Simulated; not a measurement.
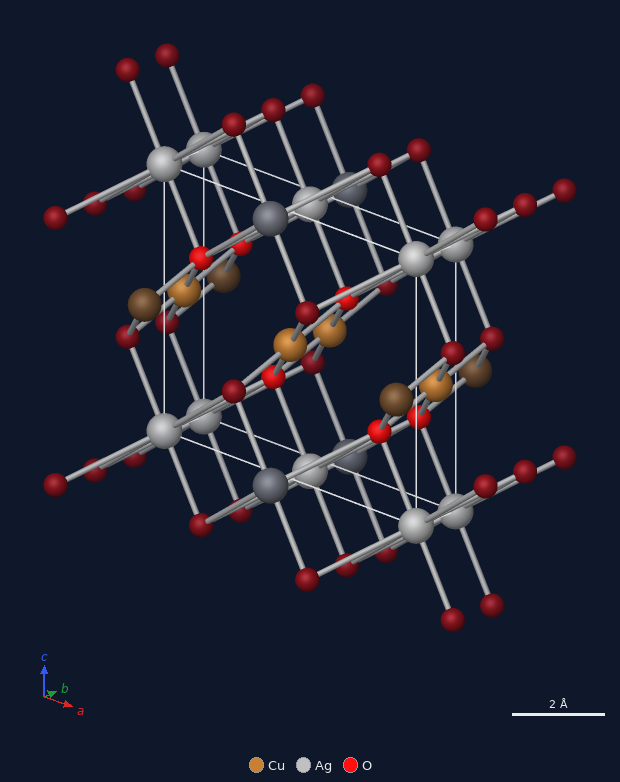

Fig. 1: The structure as given in the input (ball-and-stick view of the cell 2 times as large as that of the calculation, set on its symmetry axes, seen slightly off an axis; neighbours outside the cell are drawn fainter). An atom can appear more than once, as a periodic image.

# Single-point calculation, with input and output: CuAgO$_{2}$

- system: CuAgO$_{2}$ (C2/m, 4 atoms in the cell)
- method: DFT PBE+U, scalar-relativistic, plane waves, PAW, Ueff = 2 eV on Cu d, spin-polarised

The structure derives from an entry of the Crystallography Open Database. It belongs to a series of runs on one base structure; here: coarse mesh, to find the state of the open shells. Figures and captions count atoms from 1; the log counts them from 0 in places.

## Output
```
Cu: projections on atomic orbitals take those of the free atom [Ne] 3s2 3p6 3d10 4s1, of charge +0.00 (hamiltonian.pseudopotentials.projection_atoms); the dataset's partial waves leave at most 2.0e-6 of an orbital's norm unspanned inside its sphere
Ag: projections on atomic orbitals take those of the free atom [Ar 3d10] 4s2 4p6 4d10 5s1, of charge +0.00 (hamiltonian.pseudopotentials.projection_atoms); the dataset's partial waves leave at most 1.2e-5 of an orbital's norm unspanned inside its sphere
O: projections on atomic orbitals take those of the free atom [He] 2s2 2p4, of charge +0.00 (hamiltonian.pseudopotentials.projection_atoms); the dataset's partial waves leave at most 1.9e-8 of an orbital's norm unspanned inside its sphere
Engine: dft, aarch64-unknown-linux-gnu
Pseudopotentials: kind: paw
Pseudopotential: Cu, paw, valence charge 19, recommended cutoff 420 eV (normal), Cu.paw
Pseudopotential: Ag, paw, valence charge 19, recommended cutoff 420 eV (normal), Ag.paw
Pseudopotential: O, paw, valence charge 6, recommended cutoff 420 eV (normal), O.paw
Functional definition: PBE
  parameter kappa = 0.804
  parameter beta = 0.06672455060314922
  exchange = pbe_x(kappa = kappa, mu = beta*pi^2/3)
  correlation = pbe_c(beta = beta)
Crystal: 4 atoms, lattice volume = 47.661 Å³
Basis set: ecut = 420 eV, 945 PW (Γ), exchange–correlation on 48×48×80 points (8 copies of the dense FFT grid, shifted against one another)
Bands: 32, of which v1, the nominal top of the filled ones, is band 25 counted from 1 (24 counted from 0)
Symmetry: 4 space group operations
Space group: C2/m (ITA 12), of the structure as read, at distance tolerance 3.6e-5 Å
Magnetic group: BNS 12.58 (UNI 65), of the structure as read, at distance tolerance 3.6e-5 Å
k-points: 24 of 75
Non-local potential: Cu, projectors of the file, l = 0: 3, l = 1: 2, l = 2: 3, l = 3: 1
Non-local potential: Ag, projectors of the file, l = 0: 3, l = 1: 2, l = 2: 2, l = 3: 1
Non-local potential: O, projectors of the file, l = 0: 2, l = 1: 2, l = 2: 1
PAW form: soft (Blöchl's): semilocal exchange-correlation on the pseudo side does not see the compensation charge
PAW one-centre angular grid: Cu, 590 points (default); XC on 64 Gauss nodes
PAW one-centre angular grid: Ag, 590 points (default); XC on 64 Gauss nodes
PAW one-centre angular grid: O, 110 points (default); XC on 64 Gauss nodes
Initial density: superposition of atomic densities (chi_scale 0.1, normalization cell, long waves kept (reshape's long-wave potential 0.24 eV rms))
Starting moments: Σ|m| = 2 μB on 1 of 4 sites
Initial wavefunctions: pseudopotential atomic-orbital guess
Functional: x = pbe(κ = 0.804, μ = 0.2195149727645171), c = pbe(β = 0.06672455060314922)
SCF iter   1: F=—  HF=-15346.416302 eV  |F-HF|=—  |Δ(HF+E_count)|=         —  Δρ=1.60e-1 (↑1.60e-1 ↓7.34e-2)  dr2=6.86e0  dr2_m=5.04e0  M=0.335 μB ∫|m|=0.577 μB  β_m=0.30  ethr=3.10e-3  ⟨swp⟩=5.5  Hψ=5629  notcnv=0  defer=7
preconditioner: auto → Kerker (q_TF=auto, 2.750 Å⁻¹)  [metal: Δε(μ)=0.031 eV  Ē_g=13.069 eV  σ=0.050 eV  W_gap=0.34  n_scr=20 (ndim 8)  ℏωp=31.4 eV  f_vac=0.000  D(μ)=2.81/eV (n_scr^D=28)]
spin=Collinear: Kerker preconditioning applied to the charge; magnetization (m = ρ↑ − ρ↓) channel mixes plain (no charge-response kernel on spin).
SCF iter   2: F=—  HF=-15346.240606 eV  |F-HF|=—  |Δ(HF+E_count)|=   1.76e-1  Δρ=9.79e-2 (↑9.79e-2 ↓8.87e-2)  dr2=1.59e0  dr2_m=3.51e0  M=0.080 μB ∫|m|=0.471 μB  β_m=0.30  ethr=3.10e-3  ⟨swp⟩=2.0  Hψ=2815  notcnv=0  defer=88
SCF iter   3: F=—  HF=-15346.279837 eV  |F-HF|=—  |Δ(HF+E_count)|=   3.92e-2  Δρ=8.32e-2 (↑8.32e-2 ↓5.31e-2)  dr2=1.15e0  dr2_m=1.93e0  M=0.035 μB ∫|m|=0.437 μB  β_m=0.30  ethr=3.10e-3  ⟨swp⟩=2.2  Hψ=2197  notcnv=0  defer=86
SCF iter   4: F=—  HF=-15346.305899 eV  |F-HF|=—  |Δ(HF+E_count)|=   2.61e-2  Δρ=5.07e-2 (↑5.07e-2 ↓4.55e-2)  dr2=2.70e-1  dr2_m=9.78e-1  M=0.085 μB ∫|m|=0.379 μB  β_m=0.30  ethr=2.29e-3  ⟨swp⟩=2.0  Hψ=1801  notcnv=0  defer=86
SCF iter   5: F=—  HF=-15346.331317 eV  |F-HF|=—  |Δ(HF+E_count)|=   2.54e-2  Δρ=3.87e-2 (↑3.87e-2 ↓3.62e-2)  dr2=1.26e-1  dr2_m=6.05e-1  M=0.032 μB ∫|m|=0.335 μB  β_m=0.30  ethr=5.39e-4  ⟨swp⟩=2.7  Hψ=3072  notcnv=0  defer=86
SCF iter   6: F=—  HF=-15346.357347 eV  |F-HF|=—  |Δ(HF+E_count)|=   2.60e-2  Δρ=3.61e-2 (↑1.85e-2 ↓3.61e-2)  dr2=1.47e-1  dr2_m=3.00e-1  M=0.096 μB ∫|m|=0.284 μB  β_m=0.30  ethr=2.52e-4  ⟨swp⟩=2.4  Hψ=2047  notcnv=0  defer=86
SCF iter   7: F=—  HF=-15346.382147 eV  |F-HF|=—  |Δ(HF+E_count)|=   2.48e-2  Δρ=2.69e-2 (↑2.69e-2 ↓1.91e-2)  dr2=8.48e-2  dr2_m=2.21e-1  M=0.002 μB ∫|m|=0.267 μB  β_m=0.30  ethr=2.52e-4  ⟨swp⟩=2.6  Hψ=3129  notcnv=0  defer=88
SCF iter   8: F=—  HF=-15346.384574 eV  |F-HF|=—  |Δ(HF+E_count)|=   2.43e-3  Δρ=2.06e-2 (↑2.06e-2 ↓1.45e-2)  dr2=3.14e-2  dr2_m=1.29e-1  M=0.002 μB ∫|m|=0.236 μB  β_m=0.30  ethr=1.70e-4  ⟨swp⟩=2.0  Hψ=1669  notcnv=0  defer=88
Mixer restart at iter 8: flushing history
spin-set hold released at iteration 8 (site moments contracting): the magnetisation degrees of freedom join the quasi-Newton model from the next iteration; the mixer history was flushed
SCF iter   9: F=—  HF=-15346.392373 eV  |F-HF|=—  |Δ(HF+E_count)|=   7.80e-3  Δρ=1.36e-2 (↑1.36e-2 ↓1.32e-2)  dr2=6.04e-3  dr2_m=7.71e-2  M=0.002 μB ∫|m|=0.209 μB  β_m=0.65  ethr=6.29e-5  ⟨swp⟩=2.0  Hψ=1827  notcnv=0  defer=88
SCF iter  10: F=—  HF=-15346.445608 eV  |F-HF|=—  |Δ(HF+E_count)|=   5.32e-2  Δρ=1.75e-2 (↑1.75e-2 ↓9.98e-3)  dr2=2.51e-1  dr2_m=6.34e-3  M=0.000 μB ∫|m|=0.116 μB  β_m=0.39  ethr=1.21e-5  ⟨swp⟩=2.0  Hψ=2974  notcnv=0  defer=88  recentre
SCF iter  11: F=—  HF=-15346.408190 eV  |F-HF|=—  |Δ(HF+E_count)|=   3.74e-2  Δρ=3.62e-3 (↑2.96e-3 ↓3.62e-3)  dr2=9.82e-4  dr2_m=4.67e-3  M=0.000 μB ∫|m|=0.108 μB  β_m=0.65  ethr=1.21e-5  ⟨swp⟩=2.0  Hψ=3289  notcnv=0  defer=89
SCF iter  12: F=—  HF=-15346.410705 eV  |F-HF|=—  |Δ(HF+E_count)|=   2.52e-3  Δρ=1.28e-3 (↑6.60e-4 ↓1.28e-3)  dr2=3.32e-4  dr2_m=3.31e-4  M=0.000 μB ∫|m|=0.049 μB  β_m=0.83  ethr=1.96e-6  ⟨swp⟩=2.1  Hψ=2459  notcnv=0  defer=89
SCF iter  13: F=—  HF=-15346.411459 eV  |F-HF|=—  |Δ(HF+E_count)|=   7.55e-4  Δρ=9.57e-4 (↑5.93e-4 ↓9.57e-4)  dr2=7.89e-4  dr2_m=2.31e-5  M=0.000 μB ∫|m|=0.011 μB  β_m=0.88  ethr=6.64e-7  ⟨swp⟩=2.0  Hψ=2455  notcnv=0  defer=89
SCF iter  14: F=—  HF=-15346.411381 eV  |F-HF|=—  |Δ(HF+E_count)|=   7.84e-5  Δρ=1.55e-4 (↑1.55e-4 ↓1.09e-4)  dr2=2.14e-5  dr2_m=1.43e-6  M=0.000 μB ∫|m|=0.003 μB  β_m=0.77  ethr=6.64e-7  ⟨swp⟩=2.0  Hψ=2059  notcnv=0  defer=89
SCF iter  15: F=—  HF=-15346.411366 eV  |F-HF|=—  |Δ(HF+E_count)|=   1.47e-5  Δρ=1.59e-4 (↑1.59e-4 ↓1.34e-4)  dr2=2.74e-5  dr2_m=7.06e-7  M=0.000 μB ∫|m|=0.002 μB  β_m=0.88  ethr=4.29e-8  ⟨swp⟩=2.0  Hψ=2555  notcnv=0  defer=89
SCF iter  16: F=—  HF=-15346.411367 eV  |F-HF|=—  |Δ(HF+E_count)|=   3.73e-7  Δρ=3.49e-5 (↑2.48e-5 ↓3.49e-5)  dr2=1.42e-6  dr2_m=7.80e-8  M=-0.000 μB ∫|m|=0.000 μB  β_m=0.87  ethr=4.29e-8  ⟨swp⟩=1.5  Hψ=1748  notcnv=0  defer=89
SCF iter  17: F=—  HF=-15346.411367 eV  |F-HF|=—  |Δ(HF+E_count)|=   1.34e-7  Δρ=9.04e-6 (↑4.95e-6 ↓9.04e-6)  dr2=1.13e-7  dr2_m=1.30e-8  M=-0.000 μB ∫|m|=0.000 μB  β_m=0.93  ethr=2.84e-9  ⟨swp⟩=2.4  Hψ=2053  notcnv=0  defer=89
iter 18 did not close the SCF: its close was put off for a magnetic moment that had not settled (scf_convergence_deferred on its scf_iter line)
SCF iter  18: F=-15346.411367 eV  HF=-15346.411367 eV  |F-HF|=3.00e-8  |Δ(HF+E_count)|=   8.97e-9  Δρ=3.69e-6 (↑2.10e-6 ↓3.69e-6)  dr2=3.21e-8  dr2_m=7.75e-10  M=-0.000 μB ∫|m|=0.000 μB  β_m=0.95  ethr=2.00e-10  ⟨swp⟩=8.5  Hψ=5462  notcnv=0
iter 19 did not close the SCF: its close was put off for a magnetic moment that had not settled (scf_convergence_deferred on its scf_iter line)
SCF iter  19: F=-15346.411367 eV  HF=-15346.411367 eV  |F-HF|=4.12e-9  |Δ(HF+E_count)|=   3.42e-9  Δρ=1.72e-6 (↑1.72e-6 ↓1.29e-6)  dr2=4.74e-9  dr2_m=1.52e-10  M=0.000 μB ∫|m|=0.000 μB  β_m=0.92  ethr=6.43e-11  ⟨swp⟩=1.4  Hψ=4046  notcnv=0
SCF iter  20: F=-15346.411367 eV  HF=-15346.411367 eV  |F-HF|=9.20e-10  |Δ(HF+E_count)|=  6.66e-10  Δρ=9.51e-7 (↑6.31e-7 ↓9.51e-7)  dr2=1.39e-9  dr2_m=4.18e-11  M=-0.000 μB ∫|m|=0.000 μB  ethr=9.49e-12  ⟨swp⟩=1.0  Hψ=4074  notcnv=0
SCF 1 converged in 20 iterations: F = -15346.411367 eV  dr2 = 1.39e-9
  greatest PAW one-centre occupation: 1.000 electrons in one spin orbital (limit 2), on the Ag atom at site 1 (counted from 0), in its partial waves of l = 0
```

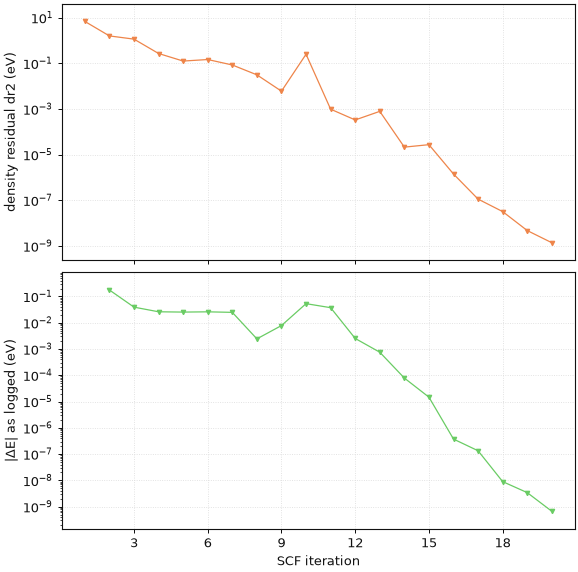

Fig. 2: Convergence of the self-consistent field: density residual dr2 and size of the energy change against the SCF iteration. The residual falls unevenly and jumps up by a factor of two or more 2 times on the way down.

```
WARN: the starting moments were not kept: the SCF closed with an absolute magnetisation of 1.2e-5 μB, where they sum to 2 μB in size (1 site). That is at most 0.1 of that sum. Measured as dr2_m measures the in/out step, that magnetisation stands 9.4e-11 eV from none, at or under the dr2_threshold of 1.0e-7 eV: it is no larger than a step whose dr2_m would equal this threshold. The system may hold no moment; this SCF shows only that its start led to no more than that. To try another start: raise the starting moments (crystal.atoms[].spin, magnetization.per_species, magnetization.initial_magnetization, or on a non-collinear deck that types none of these the spinor_matrix: blocks that start its atoms; where the total moment is fixed, keep their sum and leave initial_magnetization as it is; typed ones take the place of any that the run laid by itself, positive ones on a crystal's lanthanoids without a Hubbard term where scf.initial_density.shell_occupations: [] is typed) or, if the notice of its spin-set hold's release reads "site moments contracting" or "site moments show no strong build", lengthen the hold (scf.mixing.spin_hold: { on: { confirm: 4 } }). Each may lead to a state that holds a moment. A second SCF, from the converged charge density, with the starting moments and any scf.initial_density.shell_occupations laid on it anew, would have followed, and was not run: the deck does not ask for one (magnetization.retry_lost_moments is false, the default). To let it run, set magnetization.retry_lost_moments: true and run the deck again, where that key's refused combinations let it; where memory then withholds it, that run's warning says so.
SCF converged after 20 iterations
Magnetization: -0.0000 μB (25.0000 up, 25.0000 down)
Absolute magnetization: 0.0000 μB (∫|ρ↑−ρ↓|, with the PAW one-centre terms)
Spin contamination: 0.0000 ħ² per cell (⟨S²⟩ above its minimum at these occupations)
Per-site moments (μB) at R_I (Å): [(-3.913167885646713e-6, 0.7698230378511455), (1.7497436917132677e-6, 0.9107612611996024), (1.4739104926630014e-6, 0.7698230378511455), (1.4739104925418878e-6, 0.7698230378511455)]
Free energy (F): -15346.411367 eV
Harris-Foulkes:  -15346.411367 eV  (|F-HF|=9.20e-10)
Internal energy: -15346.411365 eV  (E = F + TS)
E sigma→0 (E₀):  -15346.411366 eV
Entropy (-TS):   -0.000001 eV (-0.000 meV/atom)
Fermi energy:    11.486555 eV
--- Per-component energies (eV) ---
  E_band       = -754.705925
  E_kinetic    = 1170.520789
  E_local      = -7884.182478  (includes V_loc(G=0)·N_el)
  E_nonlocal   = 562.581478
  E_hartree    = 3430.416468
  E_xc         = -419.344638
  E_vxc        = -535.210221  (∫ρ·V_xc dr)
  E_hubbard    = 0.521503  (on-site DFT+U / exact-exchange correction)
  E_vhub       = -8.214018  (the Hubbard potential's part of the band-sum identity)
  E_paw        = -5873.830242  (= ΣΔE_a)
  E_vpaw       = -921.040119  (= ΣTr[D̂ρ^β])
  E_aug_tail   = 0.005060  (compensation charges beyond the density's cutoff)
  E_ewald      = -6333.099305
  E_smearing   = -0.000001  (= −TS)
  E_closure    = 0.000000  (closes the sum)
  Σ components = -15346.411367   (vs F -15346.411367, Δ=0.00e0)
--- Forces (eV/Å), atoms counted from 1 ---
  atom   1  Cu    -0.00000000     0.00000000     0.00000000
  atom   2  Ag    -0.00000000     0.00000000     0.00000000
  atom   3  O     -0.07043113    -0.00000000     0.45892419
  atom   4  O      0.07043113     0.00000000    -0.45892419
  max |Σ_I F_I| component: 0.00e0 eV/Å
--- Stress (GPa, compression-positive) ---
        2.750895       0.000000       2.232938
        0.000000       5.957264      -0.000000
        2.232937      -0.000000       2.870735
  P = ⅓ Tr σ = 3.8596 GPa (38.596 kbar)
--- Band table (eV; the first three rows and the last of 48) ---
  k-point 0 ↑: bands = ["-101.3820", "-79.1106", "-59.0647", "-59.0385", "-58.0872", "-42.6427", "-42.5960", "-42.5370", "-7.5947", "-6.2884", "4.2247", "5.7044", "6.2995", "7.2269", "7.6909", "7.8711", "8.0841", "8.5427", "8.8158", "8.8709", "9.1930", "9.2117", "9.4159", "9.4341", "11.1008", "12.7413", "12.8912", "17.3873", "19.4259", "24.4110", "25.8523", "27.6638"]
  k-point 1 ↑: bands = ["-101.3820", "-79.1104", "-59.0647", "-59.0385", "-58.0872", "-42.6427", "-42.5960", "-42.5370", "-7.5062", "-6.4130", "4.7422", "5.7445", "6.5243", "6.8688", "7.2166", "7.7792", "8.0026", "8.0979", "8.3973", "8.8210", "9.1716", "9.1829", "9.7438", "10.1047", "11.0033", "12.6432", "13.9004", "16.3841", "20.5328", "23.9813", "25.6702", "26.1556"]
  k-point 2 ↑: bands = ["-101.3814", "-79.1073", "-59.0721", "-59.0377", "-58.0870", "-42.6413", "-42.6374", "-42.5352", "-7.2653", "-6.2466", "4.8253", "5.6216", "6.4478", "6.9771", "7.2482", "7.8296", "7.8993", "8.2879", "8.4460", "8.6887", "8.8180", "9.3129", "9.6892", "9.9719", "10.8247", "12.0323", "14.0317", "18.7253", "19.7298", "23.6463", "24.6636", "26.4029"]
  k-point 23 ↓: bands = ["-101.3814", "-79.1064", "-59.0724", "-59.0378", "-58.0884", "-42.6484", "-42.6402", "-42.5420", "-6.9223", "-6.2336", "5.1338", "5.6072", "5.6452", "6.5135", "6.7680", "7.4279", "8.2073", "8.4083", "8.4628", "8.6582", "9.3899", "9.5674", "9.5949", "10.0193", "10.5797", "12.2278", "16.4590", "18.1713", "19.5595", "21.1574", "22.8374", "23.6605"]
Occupation matrices written to [file]
--- Löwdin populations: 4 sites ---
  site symbol       q [e]    m [muB]
     0     Cu     17.8207    -0.0000
     1     Ag     18.3181     0.0000
     2      O      6.8261     0.0000
     3      O      6.8261     0.0000
  spilling = 0.004181 (of n_electrons = 50.000000)
--- Occupation matrices: 1 shell (run DFT+U table (all-electron-ortho-atomic); ε = 1.37e-3) ---
  Cu0 d_3D: site group C2h (2/m)
  Cu0 d_3D up     Tr n = 4.6285  λ = 0.668 0.975 0.994 0.995 0.996  [yz 0.84 Bg(1.00) | x2-y2 0.65 Ag(1.00) | 3× z2 0.32 Ag(0.67)]
  Cu0 d_3D dn     Tr n = 4.6285  λ = 0.668 0.975 0.994 0.995 0.996  [yz 0.84 Bg(1.00) | x2-y2 0.65 Ag(1.00) | 3× z2 0.32 Ag(0.67)]
  Tr n, λ and their labels are of the run-group-symmetrised matrices; stabiliser: 8 of 8 elements of G0×{1,Θ} (closed), max defect 8.8e-6 at τ = 2.9e-4
```

## File populations.tsv
```
# site	symbol	l	j	q_up	q_dn
# orbitals = lowdin
# n_electrons = 50.000000
# spilling = 0.004181
# projection_atom_Cu: [Ne] 3s2 3p6 3d10 4s1
# projection_atom_Ag: [Ar 3d10] 4s2 4p6 4d10 5s1
# projection_atom_O: [He] 2s2 2p4
0	Cu	0_3S	-	0.998542	0.998542
0	Cu	0_4S	-	0.276520	0.276520
0	Cu	1_3P	-	2.999281	2.999281
0	Cu	2_3D	-	4.635994	4.635998
1	Ag	0_4S	-	0.997168	0.997168
1	Ag	0_5S	-	0.287677	0.287678
1	Ag	1_4P	-	2.998353	2.998353
1	Ag	2_4D	-	4.875857	4.875856
2	O	0_2S	-	0.933356	0.933356
2	O	1_2P	-	2.479690	2.479689
3	O	0_2S	-	0.933356	0.933356
3	O	1_2P	-	2.479690	2.479689
```

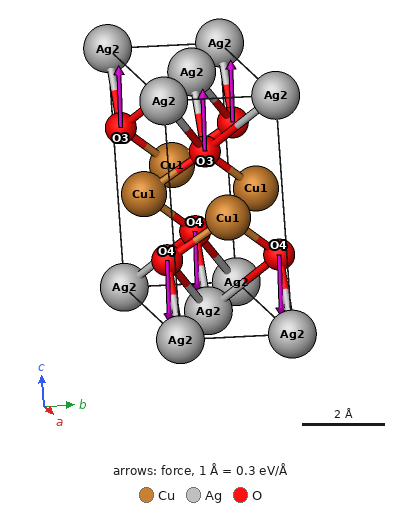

Fig. 3: Forces on the atoms as pink arrows (ball-and-stick view of the cell 2 times as large as that of the calculation, set on its symmetry axes, seen slightly off an axis; atoms are numbered from 1 in the order of the input). The largest act on O3, O4 (0.46 eV/Å). 

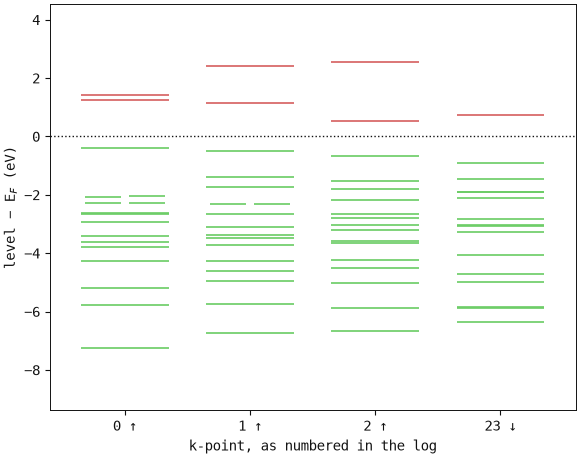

Fig. 4: Kohn–Sham levels near the Fermi level (dotted) at the few k-points that the log prints; levels within 0.02 eV of each other stand side by side. Among these points the highest filled and lowest empty levels are 0.93 eV apart; the gap on the full mesh, 0.28 eV, has an edge at a point that isn't printed.

This output came from the following input.

## The input
```yaml
crystal:
  lattice:
    - [3.0378005608, -1.4044002593, 0.0]
    - [3.0378005608, 1.4044002593, 0.0]
    - [-1.8135303349, 0.0, 5.5857810314]
  atoms:
    - { symbol: Cu, position: [0.5, 0.5, 0.5], spin: 2.0 }
    - { symbol: Ag, position: [0.0, 0.0, 0.0] }
    - { symbol: O, position: [0.1457, 0.1457, 0.699] }
    - { symbol: O, position: [0.8543, 0.8543, 0.301] }
basis:
  ecutwfc: 420
  ecutrho_ratio: 4
kpoints:
  mp_grid: { grid: [5, 5, 3] }
hamiltonian:
  xc: pbe
  hubbard: { sites: [{ species: Cu, l: d, u_eff: 2.0 }] }
scf:
  occupations: { method: gaussian, width: 0.05 }
output:
  forces: true
  stress: true
  eigenvalues: true
  populations: true
  hubbard: { sites: [{ species: Cu, l: d }] }
magnetization:
  spin_polarized: true
```

Run as:
```bash
dft run input.yaml --threads 4 --pin off --max-ram 9216MiB --backend cpu --events-out ev --progress --plain --runs-dir out
```

## Summary

- outcome: converged
- space group (tolerance 0.01 Å): C2/m (12)
- electrons treated: 50
- free energy: −15346.4114 eV
- Fermi energy: 11.487 eV
- gap on the k-point mesh: 0.28 eV
- net moment of the cell: 0.00 μB
- integrated absolute moment: 0.00 μB
- pressure: 3.86 GPa
- largest force (length of the vector): 0.464 eV/Å
- hardware: 4 threads of Arm Neoverse V2, 24 GiB of memory available, shared host
- wall time: 2.5 s (CPU time 9 s)
- peak memory: 0.41 GiB

The k-point mesh is coarse (a preliminary or cheap run), so energies and forces are approximate. The program warns: some starting moments were not kept. So coarse a mesh can miss the band edges, so the true gap of this method can be much smaller, or zero.
